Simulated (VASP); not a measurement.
# Neighbours in TiNCl, shell by shell

TiNCl in the orthorhombic space group Pmmn; a = 3.269 Å, b = 3.973 Å and c = 8.211 Å. The picture shows the structure after relaxing cell and atoms with PBEsol+U in VASP.

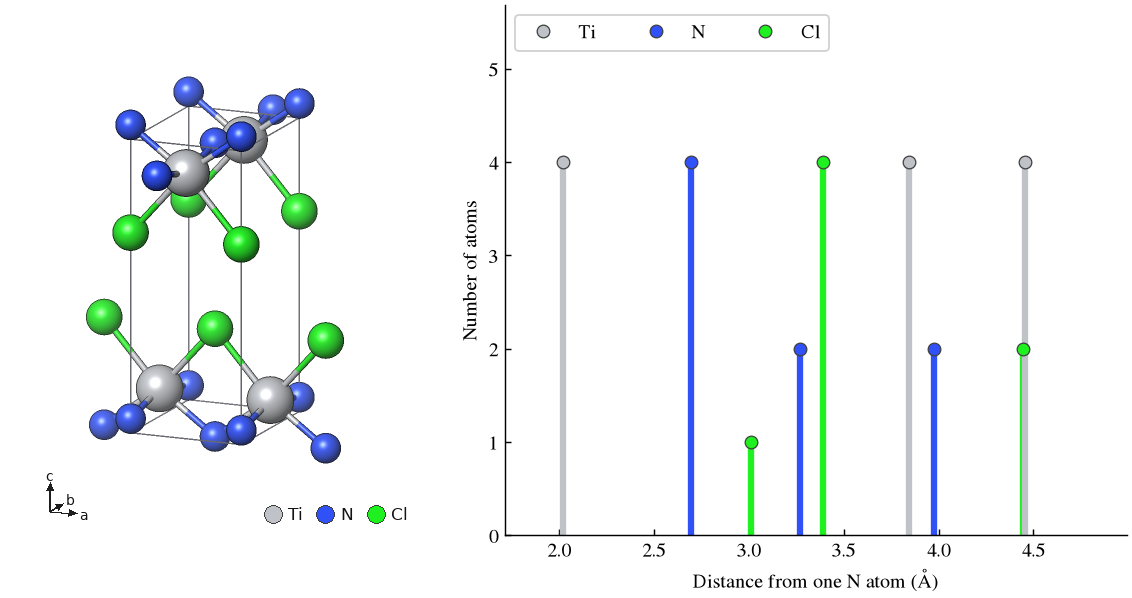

Counting outward from one N, the atoms come in shells: 4 Ti at 2.02 Å, 4 N at 2.69 Å, 1 Cl at 3.01 Å and 2 N at 3.27 Å. A pair distribution function has its peaks at these distances, each broadened by the atoms' motion. The nearest other N atoms lie 2.69 Å away, 1.33 times as far as the first shell.

| distance (Å) | element | atoms |
| --- | --- | --- |
| 2.020 | Ti | 4 |
| 2.694 | N | 4 |
| 3.012 | Cl | 1 |
| 3.269 | N | 2 |
| 3.394 | Cl | 4 |
| 3.845 | Ti | 4 |
| 3.973 | N | 2 |
| 4.445 | Cl | 2 |
| 4.456 | Ti | 4 |

Measured cost: 5.3 min on 4 MPI ranks of Intel Xeon Platinum 8259CL at 2.50GHz (Skylake/Cascade Lake), shared host (VASP, cell relaxation, PBEsol+U, TiNCl, 6 atoms, k-mesh 6×6×4, cutoff 520 eV).
